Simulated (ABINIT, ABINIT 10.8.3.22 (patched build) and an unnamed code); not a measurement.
# RbCaH3 (Pm-3m): one GW calculation in two programs

At matched settings, how closely do two programs agree for RbCaH3 (Pm-3m)?

Program: ABINIT 10.8.3.22 (patched build) and the unnamed code. Level of theory: LDA and many-body steps on it, plane waves. Results are calculated unless marked as measured.

## Step 1: The structure

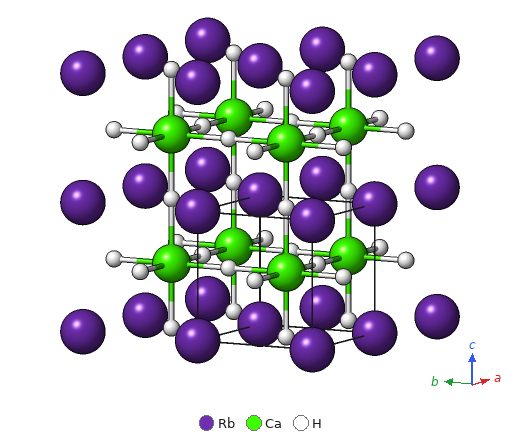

The starting structure, seen from a free direction (rubidium purple, calcium green, hydrogen white). 2×2×2 cells are drawn. Some periodic images of atoms are drawn too.

The cell and positions come from the Crystallography Open Database and are kept as given unless a step says otherwise.

## Step 2: Empty states on the mesh, 2×2×2 mesh, 179 bands

This step: ABINIT 10.8.3.22 (patched build); DFT, LDA, plane waves, norm-conserving pseudopotentials.

The sums over transitions need many empty states on a uniform mesh; this step solves for them.

run.abi

```
acell 3*1.0 Angstrom
rprim 
  4.547000000000 0.000000000000 0.000000000000
  0.000000000000 4.547000000000 0.000000000000
  0.000000000000 0.000000000000 4.547000000000
ntypat 3
znucl 37 20 1
natom 5
typat 1 2 3 3 3
xred 
  0.000000000000 0.000000000000 0.000000000000
  0.500000000000 0.500000000000 0.500000000000
  0.000000000000 0.500000000000 0.500000000000
  0.500000000000 0.000000000000 0.500000000000
  0.500000000000 0.500000000000 0.000000000000
pp_dirpath "pseudos"
pseudos "Rb.upf, Ca.upf, H.upf"
ecut 31
ngkpt 2 2 2
nshiftk 1
shiftk 0 0 0
kptopt 1
chksymbreak 0
iscf -2
irdden 1
istwfk *1
nband 179
nbdbuf 16
tolwfr 1e-09
nstep 60
prtvol 0
indata_prefix "in"
outdata_prefix "out"
tmpdata_prefix "tmp"
```

Started as:

```
$ abinit run.abi > log
```

Numbers of over 12 decimals in the logs are rounded to 6 here.

The program printed:

```text
.Version 10.8.3.22 of ABINIT. v10.8.2 released Aug 2026.

 Symmetries : space group Pm -3 m (#221); Bravais cP (primitive cubic)
[... echo of the input left out ...]
== DATASET  1 ==================================================================
-   mpi_nproc: 1, omp_nthreads: -1 (-1 if OMP is not activated)

--- !DatasetInfo
iteration_state: {dtset: 1, }
dimensions: {natom: 5, nkpt: 4, mband: 179, nsppol: 1, nspinor: 1, nspden: 1, mpw: 5248, }
cutoff_energies: {ecut:  31.0, pawecutdg:  -1.0, }
[...]
2.65098    2.65098    2.65129    2.65129    2.65129    2.67827    2.67827    2.67827
   2.73937    2.75375    2.75375    2.75376    2.77345    2.78338    2.78338    2.78351
   2.79191    2.79195    2.83092
 prteigrs : prtvol=0 or 1, do not print more k-points.

== END DATASET(S) ==============================================================
================================================================================

 -outvars: echo values of variables after computation  --------
            nband         179
             nkpt           4
          spgroup         221
 [... the other variables as echoed above ...]

 Calculation completed.
```

Elapsed: 1.9 min, on 1 MPI rank of Arm Neoverse V2, shared host; peak memory 0.14 GiB.

This step gave:

```yaml
gap: 2.932 eV
k_of_the_valence_top: 0.5, 0.5, 0
k_of_the_conduction_bottom: 0.5, 0.5, 0
least_direct_gap: 2.932 eV
k_points_computed: 4
lowest_point_of_the_top_converged_band_above_the_valence_top: 72.3230 eV
```

On this mesh the gap is 2.932 eV.

The density comes from a self-consistent run that is not shown.

## Step 3: Screening, 2×2×2 mesh, 73 bands, screening to 114.3 eV

The RPA dielectric matrix is built and inverted for each q.

This step: RPA screening on LDA, plane waves, norm-conserving pseudopotentials.

run.abi, as its differences from that of step 2:

```diff
@@ -23,10 +23,11 @@
 chksymbreak 0
-iscf -2
-irdden 1
 istwfk *1
-nband 179
-nbdbuf 16
-tolwfr 1e-09
-nstep 60
-prtvol 0
+occopt 1
+irdwfk 1
+optdriver 3
+nband 73
+ecuteps 4.2
+inclvkb 2
+awtr 1
+symchi 1
 indata_prefix "in"
```

Started as:

```
$ abinit run.abi > log
```

The program printed:

```text
.Version 10.8.3.22 of ABINIT. v10.8.2 released Aug 2026.

 Symmetries : space group Pm -3 m (#221); Bravais cP (primitive cubic)
[... echo of the input left out ...]
== DATASET  1 ==================================================================
-   mpi_nproc: 1, omp_nthreads: -1 (-1 if OMP is not activated)

--- !DatasetInfo
iteration_state: {dtset: 1, }
dimensions: {natom: 5, nkpt: 4, mband: 73, nsppol: 1, nspinor: 1, nspden: 1, mpw: 5248, }
cutoff_energies: {ecut:  31.0, pawecutdg:  -1.0, }
electrons: {nelect:   2.20000000E+01, charge:   0.00000000E+00, occopt:   1.00000000E+00, tsmear:   1.00000000E-02, }

 SCREENING: Calculation of the susceptibility and dielectric matrices

 Based on a program developped by R.W. Godby, V. Olevano, G. Onida, and L. Reining.
 Incorporated in ABINIT by V. Olevano, G.-M. Rignanese, and M. Torrent.
.Using double precision arithmetic ; gwpc =  8

[... cell and pseudopotentials left out ...]
--------------------------------------------------------------------------------

 ==== K-mesh for the wavefunctions ====
 Number of points in the irreducible wedge :     4
[... list of points left out ...]
 Together with 48 symmetry operations and time-reversal symmetry
 yields     8 points in the full Brillouin Zone.

 ==== Q-mesh for the screening function ====
 Number of points in the irreducible wedge :     4
[... list of points left out ...]
 Together with 48 symmetry operations and time-reversal symmetry
 yields     8 points in the full Brillouin Zone.

 setmesh: FFT mesh size selected  =    30x   30x   30
          total number of points  =        27000

 vcoul_init : cutoff-mode = AUXILIARY_FUNCTION
 q-points for optical limit:   1
     1)      0.000010    0.000020    0.000030

- screening: taking advantage of time-reversal symmetry
- Maximum band index for partially occupied states nbvw = 11
- Remaining bands to be divided among processors   nbcw = 62
- Number of bands treated by each node ~62

 Number of electrons calculated from density =   22.0000; Expected =   22.0000
 average of density, n =  0.034678
 r_s =    1.9023
 omega_plasma =   17.9631 [eV]

 calculating chi0 at frequencies [eV] :
  1    0.000000E+00    0.000000E+00
  2    0.000000E+00    1.796310E+01

--------------------------------------------------------------------------------
  q-point number  1        q = ( 0.000000, 0.000000, 0.000000) [r.l.u.]
--------------------------------------------------------------------------------
[... chi0 elements left out ...]
 For q-point:  0.000010 0.000020 0.000030
  dielectric constant =   3.8036
  dielectric constant without local fields =   4.2891

  Average fulfillment of the sum rule on Im[epsilon] for q-point    1 :     64.83  [%]
[... wings left out ...]
  q-point number  2        q = ( 0.500000, 0.000000, 0.000000) [r.l.u.]
--------------------------------------------------------------------------------
[... chi0 elements left out ...]
  Average fulfillment of the sum rule on Im[epsilon] for q-point    2 :     72.84  [%]

 [... 2 further q-points ...]
```

The job ended after 11 s (1 MPI rank; peak memory 0.24 GiB).

Numbers from this step:

| Property | Result |
| --- | --- |
| ε∞ with local fields, on this mesh, along the program's q direction | 3.804 |
| the same without local fields | 4.289 |
| plasma frequency | 17.96 eV |
| plane waves in the screening matrix | 251 |

Local fields lower ε∞ by 11 %. On a Γ-centred mesh this coarse the value itself is usually too large, while a short band sum pulls it down.

## Step 4: ABINIT, norm-conserving, Godby-Needs plasmon pole

The self-energy is evaluated for the states that the input lists, and the levels follow from it, in one-shot runs by the linearised quasiparticle equation.

This step: G0W0 on LDA, plane waves, norm-conserving pseudopotentials.

run.abi, as its differences from that of step 3:

```diff
@@ -26,8 +26,17 @@
 irdwfk 1
-optdriver 3
+optdriver 4
 nband 73
+gwcalctyp 0
+ecutsigx 31
+symsigma 1
+nkptgw 2
+kptgw 
+  0.5000000000 0.5000000000 0.0000000000
+  0.0000000000 0.0000000000 0.0000000000
+bdgw 
+  10 14
+  10 14
 ecuteps 4.2
-inclvkb 2
-awtr 1
-symchi 1
+irdscr 1
+ppmodel 1
 indata_prefix "in"
```

Started as:

```
$ abinit run.abi > log
```

The program printed:

```text
.Version 10.8.3.22 of ABINIT. v10.8.2 released Aug 2026.

 Symmetries : space group Pm -3 m (#221); Bravais cP (primitive cubic)
[... echo of the input left out ...]
== DATASET  1 ==================================================================
-   mpi_nproc: 1, omp_nthreads: -1 (-1 if OMP is not activated)

--- !DatasetInfo
iteration_state: {dtset: 1, }
dimensions: {natom: 5, nkpt: 4, mband: 73, nsppol: 1, nspinor: 1, nspden: 1, mpw: 5248, }
cutoff_energies: {ecut:  31.0, pawecutdg:  -1.0, }
electrons: {nelect:   2.20000000E+01, charge:   0.00000000E+00, occopt:   1.00000000E+00, tsmear:   1.00000000E-02, }

 SIGMA: Calculation of the GW corrections

 Based on a program developped by R.W. Godby, V. Olevano, G. Onida, and L. Reining.
 Incorporated in ABINIT by V. Olevano, G.-M. Rignanese, and M. Torrent.
.Using double precision arithmetic ; gwpc =  8

[... cell and pseudopotentials left out ...]
--------------------------------------------------------------------------------

 ==== K-mesh for the wavefunctions ====
 Number of points in the irreducible wedge :     4
[... list of points left out ...]
 Together with 48 symmetry operations and time-reversal symmetry
 yields     8 points in the full Brillouin Zone.

 ==== Q-mesh for screening function ====
 Number of points in the irreducible wedge :     4
[... list of points left out ...]
 Together with 48 symmetry operations and time-reversal symmetry
 yields     8 points in the full Brillouin Zone.

 vcoul_init : cutoff-mode = AUXILIARY_FUNCTION
 q-points for optical limit:   1
     1)      0.000010    0.000020    0.000030
 setmesh: FFT mesh size selected  =    45x   45x   45
          total number of points  =        91125

 Number of electrons calculated from density =   22.0000; Expected =   22.0000
 average of density, n =  0.034678
 r_s =    1.9023
 omega_plasma =   17.9631 [eV]

 === KS Band Gaps ===
  >>>> For spin  1
   Minimum direct gap =   2.9320 [eV], located at k-point      :   0.5000  0.5000  0.0000
   Fundamental gap    =   2.9320 [eV], Top of valence bands at :   0.5000  0.5000  0.0000
                                       Bottom of conduction at :   0.5000  0.5000  0.0000
 SIGMA fundamental parameters:
 PLASMON POLE MODEL  1
 number of plane-waves for SigmaX                 5185
 number of plane-waves for SigmaC and W            251
 number of plane-waves for wavefunctions          5185
 number of bands                                    73
 number of independent spin polarizations            1
 number of spinorial components                      1
 number of k-points in IBZ                           4
 number of q-points in IBZ                           4
 number of symmetry operations                      48
 number of k-points in BZ                            8
 number of q-points in BZ                            8
 number of frequencies for dSigma/dE                 9
 frequency step for dSigma/dE [eV]                0.25
 number of omega for Sigma on real axis              0
 max omega for Sigma on real axis  [eV]           0.00
 zcut for avoiding poles [eV]                     0.10

 EPSILON^-1 parameters (SCR file):
 dimension of the eps^-1 matrix on file            251
 dimension of the eps^-1 matrix used               251
 number of plane-waves for wavefunctions          5185
 number of bands                                    73
 number of q-points in IBZ                           4
 number of frequencies                               2
 number of real frequencies                          1
 number of imag frequencies                          1

 matrix elements of self-energy operator (all in [eV])

 Perturbative Calculation

--- !SelfEnergy_ee
iteration_state: {dtset: 1, }
kpoint     : [   0.500,    0.500,    0.000, ]
spin       : 1
KS_gap     :    2.932
QP_gap     :    5.383
Delta_QP_KS:    2.451
data: !SigmaeeData |
     Band     E0 <VxcDFT>   SigX SigC(E0)      Z dSigC/dE  Sig(E)    E-E0       E
       10  -0.178 -10.559 -14.030   2.094   0.778  -0.285 -11.630  -1.071  -1.249
       11  -0.178 -10.559 -14.030   2.094   0.778  -0.285 -11.630  -1.071  -1.249
       12   2.754  -8.603  -3.729  -3.195   0.822  -0.217  -7.223   1.380   4.134
       13   4.654 -11.039  -4.859  -3.623   0.803  -0.246  -8.987   2.051   6.706
       14   4.654 -11.039  -4.859  -3.623   0.803  -0.246  -8.987   2.051   6.706

--- !SelfEnergy_ee
iteration_state: {dtset: 1, }
kpoint     : [   0.000,    0.000,    0.000, ]
spin       : 1
KS_gap     :    6.262
QP_gap     :    9.605
Delta_QP_KS:    3.343
data: !SigmaeeData |
     Band     E0 <VxcDFT>   SigX SigC(E0)      Z dSigC/dE  Sig(E)    E-E0       E
       10  -0.543 -10.628 -13.684   1.987   0.775  -0.290 -11.456  -0.829  -1.372
       11  -0.543 -10.628 -13.684   1.987   0.775  -0.290 -11.456  -0.829  -1.372
       12   5.719 -13.158  -5.920  -4.019   0.781  -0.280 -10.644   2.514   8.233
       13   5.719 -13.158  -5.920  -4.019   0.781  -0.280 -10.644   2.514   8.233
       14   5.719 -13.158  -5.920  -4.019   0.781  -0.280 -10.644   2.514   8.233

== END DATASET(S) ==============================================================
================================================================================

 -outvars: echo values of variables after computation  --------
           etotal      0.0000000000E+00
            nband          73
             nkpt           4
          spgroup         221
 [... the other variables as echoed above ...]

 Calculation completed.
```

The job ended after 12 s (1 MPI rank; peak memory 0.25 GiB).

This step gave:

```
G0W0 gap on the points computed              : 5.383 eV
starting gap on the mesh                     : 2.932 eV
k of the valence top                         : 0.5, 0.5, 0
k of the conduction bottom                   : 0.5, 0.5, 0
Z at the valence top                         : 0.778
Z at the conduction bottom                   : 0.822
least direct G0W0 gap on the computed points : 5.383 eV
```

The gap on the mesh goes from 2.93 eV to 5.38 eV, a correction of +2.45 eV.

## Step 5: Screening, 2×2×2 mesh, 73 bands, screening to 114.3 eV

This step: RPA screening on LDA, plane waves, norm-conserving pseudopotentials.

run.abi, as its differences from that of step 4:

```diff
@@ -26,17 +26,14 @@
 irdwfk 1
-optdriver 4
+optdriver 3
 nband 73
-gwcalctyp 0
-ecutsigx 31
-symsigma 1
-nkptgw 2
-kptgw 
-  0.5000000000 0.5000000000 0.0000000000
-  0.0000000000 0.0000000000 0.0000000000
-bdgw 
-  10 14
-  10 14
 ecuteps 4.2
-irdscr 1
-ppmodel 1
+inclvkb 2
+awtr 1
+symchi 1
+gwcalctyp 2
+nfreqre 16
+freqremax 40 eV
+nfreqim 8
+spmeth 1
+nomegasf 120
 indata_prefix "in"
```

Started as:

```
$ abinit run.abi > log
```

The program printed:

```text
.Version 10.8.3.22 of ABINIT. v10.8.2 released Aug 2026.

 Symmetries : space group Pm -3 m (#221); Bravais cP (primitive cubic)
[... echo of the input left out ...]
== DATASET  1 ==================================================================
-   mpi_nproc: 1, omp_nthreads: -1 (-1 if OMP is not activated)

--- !DatasetInfo
iteration_state: {dtset: 1, }
dimensions: {natom: 5, nkpt: 4, mband: 73, nsppol: 1, nspinor: 1, nspden: 1, mpw: 5248, }
cutoff_energies: {ecut:  31.0, pawecutdg:  -1.0, }
electrons: {nelect:   2.20000000E+01, charge:   0.00000000E+00, occopt:   1.00000000E+00, tsmear:   1.00000000E-02, }

 SCREENING: Calculation of the susceptibility and dielectric matrices

 Based on a program developped by R.W. Godby, V. Olevano, G. Onida, and L. Reining.
 Incorporated in ABINIT by V. Olevano, G.-M. Rignanese, and M. Torrent.
.Using double precision arithmetic ; gwpc =  8

[... cell and pseudopotentials left out ...]
--------------------------------------------------------------------------------

 ==== K-mesh for the wavefunctions ====
 Number of points in the irreducible wedge :     4
[... list of points left out ...]
 Together with 48 symmetry operations and time-reversal symmetry
 yields     8 points in the full Brillouin Zone.

 ==== Q-mesh for the screening function ====
 Number of points in the irreducible wedge :     4
[... list of points left out ...]
 Together with 48 symmetry operations and time-reversal symmetry
 yields     8 points in the full Brillouin Zone.

 setmesh: FFT mesh size selected  =    30x   30x   30
          total number of points  =        27000

 vcoul_init : cutoff-mode = AUXILIARY_FUNCTION
 q-points for optical limit:   1
     1)      0.000010    0.000020    0.000030

- screening: taking advantage of time-reversal symmetry
- Maximum band index for partially occupied states nbvw = 11
- Remaining bands to be divided among processors   nbcw = 62
- Number of bands treated by each node ~62

 Number of electrons calculated from density =   22.0000; Expected =   22.0000
 average of density, n =  0.034678
 r_s =    1.9023
 omega_plasma =   17.9631 [eV]

 calculating chi0 at frequencies [eV] :
  1    0.000000E+00    0.000000E+00
  2    2.666667E+00    0.000000E+00
  3    5.333333E+00    0.000000E+00
[...]
23    0.000000E+00    4.574888E+01
 24    0.000000E+00    6.441492E+01

--------------------------------------------------------------------------------
  q-point number  1        q = ( 0.000000, 0.000000, 0.000000) [r.l.u.]
--------------------------------------------------------------------------------
[... chi0 elements left out ...]
  [... further frequencies ...]

 No. of calculated frequencies >  15, stop printing
 For q-point:  0.000010 0.000020 0.000030
  dielectric constant =   3.8149
  dielectric constant without local fields =   4.3032

  Average fulfillment of the sum rule on Im[epsilon] for q-point    1 :     64.83  [%]
[... wings left out ...]
  q-point number  2        q = ( 0.500000, 0.000000, 0.000000) [r.l.u.]
--------------------------------------------------------------------------------
[... chi0 elements left out ...]
  [... further frequencies ...]

 No. of calculated frequencies >  15, stop printing
  Average fulfillment of the sum rule on Im[epsilon] for q-point    2 :     72.84  [%]

 [... 2 further q-points ...]
```

Elapsed: 15 s, on 1 MPI rank; peak memory 0.38 GiB.

This step gave:

* ε∞ with local fields, on this mesh, along the program's q direction: 3.815
* the same without local fields: 4.303
* plasma frequency: 17.96 eV
* plane waves in the screening matrix: 251

(Continued in part 2 of 2.)

[Paths, hosts, dates, memory and timing lines, banners, echoed tables and standing remarks are left out of the program output.]

[Logs are printed without paths, hosts, clocks, repeated set-up lines and the standing remarks that a program may print on its own settings, such as how far it seeks lower states.]

[Runs of the session that timed out or met a known fault of the program may be left out.]

[Hosts, paths, dates, database ids (printed as entryN), source tags and the programs' standing remarks are cut or masked in the printed files.]

[G0W0 gaps are taken among the corrected bands and points alone; a level outside them can change the order at an edge.]

[Where the unnamed code stands beside ABINIT at settings called matched, ABINIT's density can come from a denser mesh and the files from another edition; pairs whose starting gaps differed by over 0.03 eV were left out, so agreement reads better than it is.]
